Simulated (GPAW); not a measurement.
System: CaGa₂, space group P6/mmm (No. 191).

Input file:
```
from ase.eos import EquationOfState
from ase.io import Trajectory, read
from ase.units import GPa
from gpaw import GPAW, PW

atoms = read('POSCAR')

traj = Trajectory('eos.traj', 'w')
volumes, energies = [], []
for x in [0.94, 0.96, 0.98, 1.0, 1.02, 1.04, 1.06]:
    a = atoms.copy()
    a.set_cell(atoms.cell * x**(1 / 3), scale_atoms=True)
    calc = GPAW(mode=PW(600),
                xc='PBE',
                kpts={'size': (7, 7, 6), 'gamma': True},
                occupations={'name': 'fermi-dirac', 'width': 0.05},
                nbands=17,
                convergence={'density': 1e-05, 'energy': 1e-05},
                maxiter=150,
                txt=f'eos-{x:.2f}.txt')
    a.calc = calc
    energies.append(a.get_potential_energy(force_consistent=True))
    volumes.append(a.get_volume())
    p = -a.get_stress()[:3].mean() / GPa
    calc.write(f'eos-{x:.2f}.gpw')
    traj.write(a)
    print(f'{x:.2f} {volumes[-1]:10.4f} A^3 {energies[-1]:14.6f} eV {p:9.3f} GPa', flush=True)

v0, e0, B = EquationOfState(volumes, energies, eos='birchmurnaghan').fit()
print(f'V0 = {v0:.4f} A^3, E0 = {e0:.6f} eV, B0 = {B / GPa:.2f} GPa')
```

Command:
```bash
OMP_NUM_THREADS=1 python run.py
```

Calculation (GPAW 26.7.0): PAW DFT in plane waves, on a grid or in atomic orbitals, no spin polarisation; energies at scaled volumes of the given cell, shape and fractions fixed, counted from the fit's minimum, third-order Birch-Murnaghan fit. Level: PBE.

```
         setting                                 value
          k mesh                                 7×7×6
     occupations                           Fermi–Dirac
  smearing width                               0.05 eV
      potentials  GPAW PAW data sets (gpaw data 1.2.1)
     wave cutoff                                600 eV
program settings                              basis pw
```

Predict the energy against volume. The volume takes the values 21.53, 21.99, 22.45, 22.91, 23.37, 23.82, 24.28 Å³/atom.

A third-order Birch–Murnaghan fit gives V0 = 23.84 Å³/atom, B0 = 48.7 GPa and B′ = 4.4. The energy is 40.77 meV/atom at volume 21.53 Å³/atom and 1.20 meV/atom at 24.28 Å³/atom; the lowest computed point is at volume 23.82 Å³/atom (0.00 meV/atom).

```csv
volume (Å³/atom),energy (meV/atom)
21.53,40.77
21.99,25.21
22.45,13.74
22.91,5.95
23.37,1.49
23.82,0.00
24.28,1.20
```

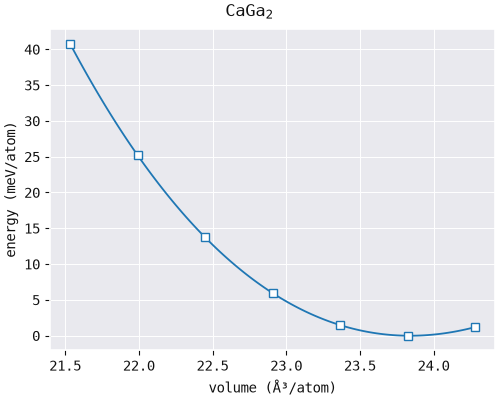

Limits of the calculation: shape and atomic fractions are frozen while scaling, which makes layered, chain and framework solids too stiff.

The PBE equation of state behind this (3 atoms in its input) took 1.8 min of wall time on one thread of Arm Neoverse V2. The host was shared with other jobs.
